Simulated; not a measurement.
# ThAs2 (P4/nmm) as a conductor: channels at the Fermi level

Is ThAs2 (P4/nmm) a good ballistic conductor along one low-index direction?

Main program and level: unnamed code; plane-wave DFT, PBEsol, PAW files; ballistic transport by layer matching (Landauer), zero bias.

**1. The structure**

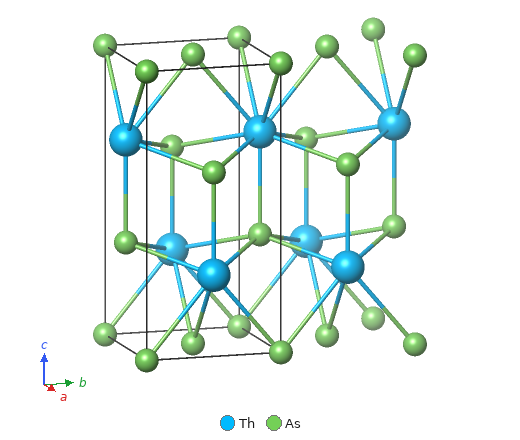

Start, viewed slightly off an axis; thorium blue, arsenic green. 1×2×1 cells are drawn. Some periodic images of atoms are drawn too.

**2. Ground state**

A single point of the primitive cell comes first: the pressure and the density of states show where the cell and the Fermi level stand.

input.yaml reads:

```yaml
crystal:
  lattice:
    - [4.10575996, 0.0, 0.0]
    - [0.0, 4.10575996, 0.0]
    - [0.0, 0.0, 8.60776039]
  atoms:
    - { symbol: Th, position: [0.0, 0.5, 0.28120287] }
    - { symbol: Th, position: [0.5, 0.0, 0.71879713] }
    - { symbol: As, position: [0.5, 0.5, 0.0] }
    - { symbol: As, position: [0.0, 0.0, 0.0] }
    - { symbol: As, position: [0.0, 0.5, 0.63658688] }
    - { symbol: As, position: [0.5, 0.0, 0.36341312] }
hamiltonian:
  xc: pbesol
scf:
  occupations: { method: fermi_dirac, width: 0.05 }
kpoints:
  mp_grid: { grid: [10, 10, 5] }
output:
  dos: { projected: false, e_range: [-8, 6], de: 0.05 }
  forces: true
  stress: true
  write_potential: true
  write_density: true
  volumetric_format: npy
  elf: true
```

The run is started by

```console
dft run input.yaml --threads 8 --pin off --max-ram 15360MiB --backend cpu --events-out ev --progress --plain --runs-dir out
```

Numbers of over 12 decimals in the logs are rounded to 6 here.

The log of the run:

```text
Engine: dft, aarch64-unknown-linux-gnu
Pseudopotentials: kind: paw
Pseudopotential: Th, paw, valence charge 12, recommended cutoff 420 eV (normal), Th.paw
Pseudopotential: As, paw, valence charge 15, recommended cutoff 420 eV (normal), As.paw
Functional definition: PBEsol
  exchange = pbesol_x
  correlation = pbesol_c
Crystal: 6 atoms, lattice volume = 145.103 Å³
Basis set: ecut = 420 eV, 2821 PW (Γ), exchange–correlation on 60×60×120 points (8 copies of the dense FFT grid, shifted against one another)
Bands: 51, of which v1, the nominal top of the filled ones, is band 42 counted from 1 (41 counted from 0)
Symmetry: 16 space group operations
Space group: P4/nmm (ITA 129), of the structure as read, at distance tolerance 5.3e-5 Å
k-points: 63 of 500
Non-local potential: Th, projectors of the file, l = 0: 3, l = 1: 2, l = 2: 2, l = 3: 3
Non-local potential: As, projectors of the file, l = 0: 2, l = 1: 2, l = 2: 3, l = 3: 1
PAW form: soft (Blöchl's): semilocal exchange-correlation on the pseudo side does not see the compensation charge
PAW frozen core: Th, regenerated for the run's functional, and the local potential with it (the file was generated under x = pbe(κ = 0.804, μ = 0.219515), c = pbe(β = 0.066725))
PAW frozen core: As, regenerated for the run's functional, and the local potential with it (the file was generated under x = pbe(κ = 0.804, μ = 0.219515), c = pbe(β = 0.066725))
PAW one-centre angular grid: Th, 590 points (default); XC on 64 Gauss nodes
PAW one-centre angular grid: As, 590 points (default); XC on 64 Gauss nodes
Initial density: superposition of atomic densities (neutral atoms: chi_scale 0, normalization atom), corrected by the library's trained network
Initial wavefunctions: pseudopotential atomic-orbital guess
Functional: x = pbesol(κ = 0.804, μ = 0.123457), c = pbesol(β = 0.046)
SCF iter   1: F=—  HF=-45370.651480 eV  |F-HF|=—  |Δ(HF+E_count)|=         —  Δρ=5.95e-3  dr2=3.12e-2  ethr=1.77e-3  ⟨swp⟩=5.6  Hψ=11418  notcnv=0  defer=1
preconditioner: auto → Kerker (q_TF=auto, 2.491 Å⁻¹)  [metal: Δε(μ)=0.026 eV  Ē_g=10.220 eV  σ=0.050 eV  W_gap=0.13  n_scr=38 (ndim 8)  ℏωp=19.5 eV  f_vac=0.000  D(μ)=1.75/eV (n_scr^D=4)]
SCF iter   2: F=—  HF=-45370.649795 eV  |F-HF|=—  |Δ(HF+E_count)|=   1.69e-3  Δρ=3.34e-3  dr2=8.24e-3  ethr=3.71e-5  ⟨swp⟩=3.3  Hψ=6070  notcnv=0  defer=138
SCF iter   3: F=—  HF=-45370.652053 eV  |F-HF|=—  |Δ(HF+E_count)|=   2.26e-3  Δρ=6.91e-4  dr2=6.86e-4  ethr=9.82e-6  ⟨swp⟩=2.0  Hψ=3819  notcnv=0  defer=138
SCF iter   4: F=—  HF=-45370.652050 eV  |F-HF|=—  |Δ(HF+E_count)|=   3.55e-6  Δρ=1.67e-4  dr2=1.26e-4  ethr=8.16e-7  ⟨swp⟩=2.0  Hψ=5598  notcnv=0  defer=138
SCF iter   5: F=—  HF=-45370.652035 eV  |F-HF|=—  |Δ(HF+E_count)|=   1.52e-5  Δρ=6.15e-5  dr2=2.92e-5  ethr=1.50e-7  ⟨swp⟩=2.0  Hψ=5589  notcnv=0  defer=138
SCF iter   6: F=—  HF=-45370.652034 eV  |F-HF|=—  |Δ(HF+E_count)|=   2.84e-7  Δρ=2.22e-5  dr2=2.27e-6  ethr=3.47e-8  ⟨swp⟩=2.0  Hψ=5606  notcnv=0  defer=138
SCF iter   7: F=—  HF=-45370.652034 eV  |F-HF|=—  |Δ(HF+E_count)|=   2.65e-7  Δρ=8.61e-6  dr2=3.67e-7  ethr=2.70e-9  ⟨swp⟩=2.0  Hψ=5611  notcnv=0  defer=138
SCF iter   8: F=-45370.652034 eV  HF=-45370.652034 eV  |F-HF|=1.03e-8  |Δ(HF+E_count)|=   1.17e-7  Δρ=4.08e-6  dr2=2.77e-8  ethr=1.19e-10  ⟨swp⟩=15.5  Hψ=23755  notcnv=0
SCF 1 converged in 8 iterations: F = -45370.652034 eV  dr2 = 2.77e-8
  greatest PAW one-centre occupation: 0.999 electrons in one spin orbital (limit 2), on the As atom at site 3 (counted from 0), in its partial waves of l = 2
SCF converged after 8 iterations
Free energy (F): -45370.652034 eV
Harris-Foulkes:  -45370.652034 eV  (|F-HF|=1.03e-8)
Internal energy: -45370.637050 eV  (E = F + TS)
E sigma→0 (E₀):  -45370.644542 eV
Entropy (-TS):   -0.014984 eV (-2.497 meV/atom)
Fermi energy:    12.510184 eV
--- Per-component energies (eV) ---
  E_band       = -822.055863
  E_kinetic    = 863.940202
  E_local      = -7491.317773  (includes V_loc(G=0)·N_el)
  E_nonlocal   = -2353.831793
  E_hartree    = 4002.355932
  E_xc         = -1088.726276
  E_vxc        = -675.193062  (∫ρ·V_xc dr)
  E_paw        = -30919.360334  (= ΣΔE_a)
  E_vpaw       = 829.637101  (= ΣTr[D̂ρ^β])
  E_aug_tail   = 0.000033  (compensation charges beyond the density's cutoff)
  E_ewald      = -8387.837412
  E_core_change = 4.140372  (= ΣΔE_core)
  E_smearing   = -0.014984  (= −TS)
  E_closure    = 0.000000  (closes the sum)
  Σ components = -45370.652034   (vs F -45370.652034, Δ=0.00e0)
--- Forces (eV/Å), atoms counted from 1 ---
  atom   1  Th    -0.00000000     0.00000000     0.00392983
  atom   2  Th     0.00000000     0.00000000    -0.00392983
  atom   3  As     0.00000000     0.00000000     0.00000000
  atom   4  As    -0.00000000     0.00000000    -0.00000000
  atom   5  As     0.00000000     0.00000000     0.07705965
  atom   6  As    -0.00000000     0.00000000    -0.07705965
  max |Σ_I F_I| component: 0.00e0 eV/Å
--- Stress (GPa, compression-positive) ---
       -3.320744      -0.000000      -0.000000
       -0.000000      -3.320744      -0.000000
       -0.000000      -0.000000      -3.653203
  P = ⅓ Tr σ = -3.4316 GPa (-34.316 kbar)
--- Band table (eV; the first three rows and the last of 63) ---
  k-point 0: bands = [... 38 lower, 11.4646, 12.2464, 12.4186, 12.4186, 13.3513, 14.2695, 14.6736, 14.6736, ... 5 higher]
  k-point 1: bands = [... 38 lower, 11.4229, 12.4164, 12.4465, 12.4465, 12.9014, 14.0504, 14.5676, 14.6878, ... 5 higher]
  k-point 2: bands = [... 38 lower, 11.3587, 11.9762, 12.4891, 12.4891, 12.7781, 13.6341, 14.6852, 14.6986, ... 5 higher]
  k-point 62: bands = [... 38 lower, 11.5149, 11.5149, 12.2891, 12.2891, 14.6495, 14.6495, 14.8700, 14.8700, ... 5 higher]
```

Run time: 7.1 s. Hardware: 8 threads of Arm Neoverse V1, shared host; peak memory 0.86 GiB.

In the SCF lines HF is the Harris–Foulkes energy and dr2 the Hartree energy of the density residual, in eV; the loop may stop once dr2 is under the threshold and the program's other checks hold. Hψ counts applications of the Hamiltonian.

Numbers from this step:

- free energy: -45370.6520 eV
- energy at zero smearing: -45370.6445 eV
- Fermi energy: 12.51 eV
- pressure: -3.432 GPa

The density of states has structure finer than the step of the table below, so its rows give means over 0.5 eV, whole bins alone (the curve runs from -8 to 2.15 eV). Peaks (eV: height): -3.70: 3.67, -2.75: 6.41, -1.95: 8.73, -1.45: 9.03, -0.65: 6.77.

Cut short of the highest computed levels, where the bands run out. Density of states against energy, zero at the Fermi level; means over each step:

| energy (eV) | density of states (states/eV a cell) |
| --- | --- |
| -7.5 | 0.00210 |
| -7.0 | 0 |
| -6.5 | 0 |
| -6.0 | 0 |
| -5.5 | 0 |
| -5.0 | 0.483 |
| -4.5 | 1.12 |
| -4.0 | 2.69 |
| -3.5 | 2.87 |
| -3.0 | 3.90 |
| -2.5 | 4.13 |
| -2.0 | 6.55 |
| -1.5 | 7.14 |
| -1.0 | 4.22 |
| -0.5 | 5.52 |
| 0.0 | 2.14 |
| 0.5 | 1.99 |
| 1.0 | 1.48 |
| 1.5 | 3.05 |

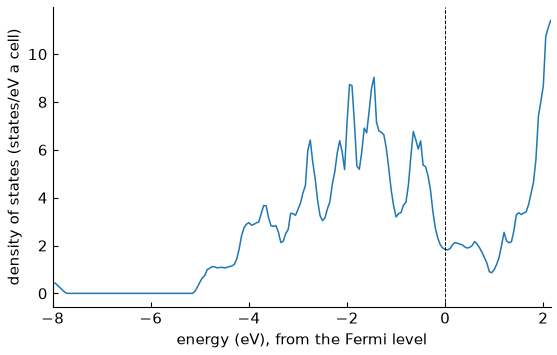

Density of states against energy.

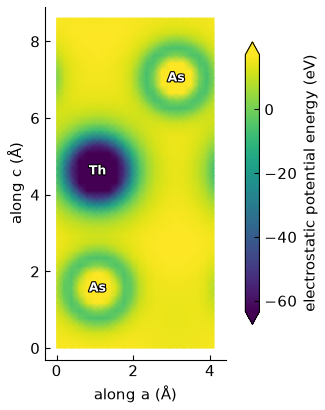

Electrostatic potential energy in the ac plane at fractional y = 0.000, with atoms of Th and As within 0.2 Å of it. With pseudopotentials it is smooth inside the atoms' cores, unlike the true potential. The map starts off the cell's origin, so that atoms lie inside it.

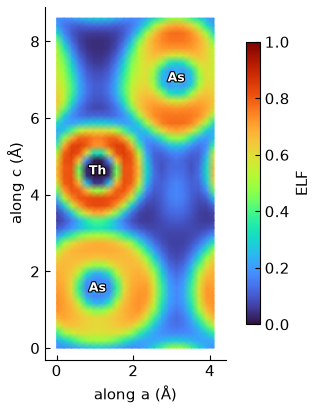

ELF in the ac plane at fractional y = 0.000, with atoms of Th and As within 0.2 Å of it. It is the smooth field of the valence electrons, not physical close to the nuclei. The map starts off the cell's origin, so that atoms lie inside it.

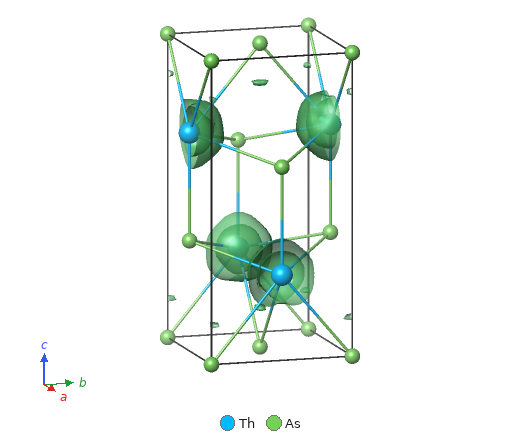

Surface of ELF = 0.77.

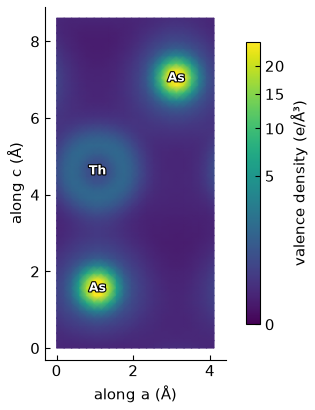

Valence density in the ac plane at fractional y = 0.000, with atoms of Th and As within 0.2 Å of it. It is the smooth field of the valence electrons, not physical close to the nuclei. The map starts off the cell's origin, so that atoms lie inside it. The colour scale is stretched toward low values.

The pressure of -3.4 GPa shows that this functional would shrink the cell, by an amount that the stiffness sets; the lattice is kept as given.

**3. Current along the normal of (001)**

System of this step: ThAs2. The structure is tetragonal, space group P4/nmm (No. 129). Conventional cell: a = 4.106 Å, b = 4.106 Å, c = 8.608 Å, α = 90.00°, β = 90.00°, γ = 90.00°. Nearest to As lie 4 As at 2.90 Å and 4 Th at 3.17 Å. Nearest to Th lie 9 As at 2.99 to 3.17 Å. Nearest to As lie 5 Th at 2.99 to 3.06 Å. built on the (0 0 1) plane. Farther neighbours are not listed.

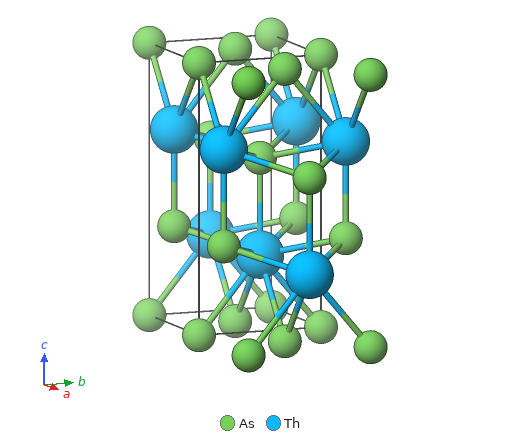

The cell of this step (arsenic green, thorium blue). 2×1×1 cells are drawn. Some periodic images of atoms are drawn too.

input.yaml reads:

```yaml
crystal:
  lattice:
    - [4.10575996, 0.0, 0.0]
    - [0.0, 4.10575996, 0.0]
    - [0.0, 0.0, 8.60776039]
  atoms:
    - { symbol: As, position: [0.0, 0.0, 0.0] }
    - { symbol: As, position: [0.5, 0.5, 0.0] }
    - { symbol: Th, position: [0.0, 0.5, 0.28120287] }
    - { symbol: As, position: [0.5, 0.0, 0.36341312] }
    - { symbol: As, position: [0.0, 0.5, 0.63658688] }
    - { symbol: Th, position: [0.5, 0.0, 0.71879713] }
hamiltonian:
  xc: pbesol
scf:
  occupations: { method: fermi_dirac, width: 0.05 }
kpoints:
  mp_grid: { grid: [10, 10, 5] }
output:
  transmission:
    leads: [[0, 0]]
    kmesh: [18, 18]
    e_range: [-0.27, 0.27]
    de: 0.036
```

The log of the run:

```text
[...]
Crystal: 6 atoms, lattice volume = 145.103 Å³
Basis set: ecut = 420 eV, 2821 PW (Γ)
Bands: 51, of which v1, the nominal top of the filled ones, is band 42 counted from 1 (41 counted from 0)
Symmetry: 16 space group operations
[...]
k-points: 63 of 500
[...]
SCF iter   1: F=—  HF=-45370.651462 eV  |F-HF|=—  |Δ(HF+E_count)|=         —  Δρ=5.95e-3  dr2=3.11e-2  ethr=1.77e-3  ⟨swp⟩=5.6  Hψ=11419  notcnv=0  defer=1
[...]
SCF iter   8: F=-45370.652036 eV  HF=-45370.652036 eV  |F-HF|=1.03e-8  |Δ(HF+E_count)|=   1.18e-7  Δρ=4.08e-6  dr2=2.77e-8  ethr=1.19e-10  ⟨swp⟩=9.4  Hψ=10570  notcnv=0
SCF 1 converged in 8 iterations: F = -45370.652036 eV  dr2 = 2.77e-8
[...]
transmission: 90 of 825 steps passed
transmission: 165 of 825 steps passed
[...]
transmission: 825 of 825 steps passed
SCF converged after 8 iterations
Free energy (F): -45370.652036 eV
[...]
Internal energy: -45370.637052 eV  (E = F + TS)
E sigma→0 (E₀):  -45370.644544 eV
Entropy (-TS):   -0.014984 eV (-2.497 meV/atom)
Fermi energy:    12.510184 eV
[...]
--- Band table (eV; the first three rows and the last of 63) ---
  k-point 0: bands = [... 38 lower, 11.4646, 12.2464, 12.4186, 12.4186, 13.3513, 14.2695, 14.6736, 14.6736, ... 5 higher]
  k-point 1: bands = [... 38 lower, 11.4229, 12.4164, 12.4465, 12.4465, 12.9014, 14.0504, 14.5676, 14.6878, ... 5 higher]
  k-point 2: bands = [... 38 lower, 11.3587, 11.9762, 12.4891, 12.4891, 12.7781, 13.6341, 14.6852, 14.6986, ... 5 higher]
  k-point 62: bands = [... 38 lower, 11.5149, 11.5149, 12.2891, 12.2891, 14.6495, 14.6495, 14.8700, 14.8700, ... 5 higher]
--- Transmission ---
  basis      : 145 plane waves across, 15 finite elements along
  points     : 55, standing for a mesh of 18 x 18
  filling    : by the input's occupations and mesh, since the crystals that have channels conduct as metals do. If one of these is a semiconductor, that mesh has misplaced its level
  energies   : 16 from -0.270000 to 0.270000 eV about the Fermi level, 0.036000 eV apart; the leads are filled to 0.000000 eV, and channels, transmission and decay are at 0.018000 eV
  crystal 0  : As4Th2, at the sites [0, 0], period 8.6078 Å: whole cells are its period
    offset         : up to 0.0000 Å between an atom of the period and one for which it stands
    filled         : 8.1 meV over the level at which it is neutral
    channels       : 5.246914e-1 a spin
    conductance    : 2.4847e14 S/m² at 300 K; may be off by some 0.0 % by where its bands' edges are placed, 16.7 % from the k-mesh, 0.8 % from the distance to neutral
    slowest decay  : 0.0434 /Å at (0.4444, 0.0556)
```

The job ended after 2.4 min (8 threads; peak memory 1 GiB; 13 min of CPU time).

Numbers from this step:

```yaml
cell_area: 16.86 Å²
ballistic_conductance_of_the_lead: 2.48e14 S/m²
estimated_errors_of_the_lead_s_conductance: 0, 16.7, 0.8 % (band edges, k-mesh, distance from neutral)
lead_conductance_per_cell: 0.5406 G₀
```

Per spin. The open channels, zone mean, lead by energy, zero at the Fermi level:

| energy (eV) | open channels, zone mean, lead |
| --- | --- |
| -0.270 | 0.670 |
| -0.234 | 0.611 |
| -0.198 | 0.574 |
| -0.162 | 0.685 |
| -0.126 | 0.660 |
| -0.090 | 0.605 |
| -0.054 | 0.593 |
| -0.018 | 0.506 |
| 0.018 | 0.525 |
| 0.054 | 0.525 |
| 0.090 | 0.5 |
| 0.126 | 0.525 |
| 0.162 | 0.475 |
| 0.198 | 0.488 |
| 0.234 | 0.451 |
| 0.270 | 0.475 |

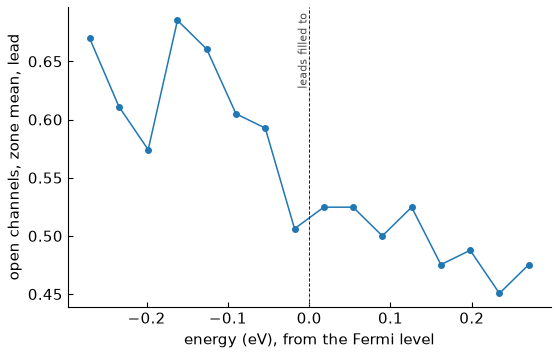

Open channels, zone mean, lead against energy.

[end of part 1 of 2]

[Logs are printed without paths, hosts, clocks, repeated set-up lines and the standing remarks that a program may print on its own settings, such as how far it seeks lower states.]

[Hosts, paths, dates, database ids (printed as entryN), source tags and the programs' standing remarks are cut or masked in the printed files.]
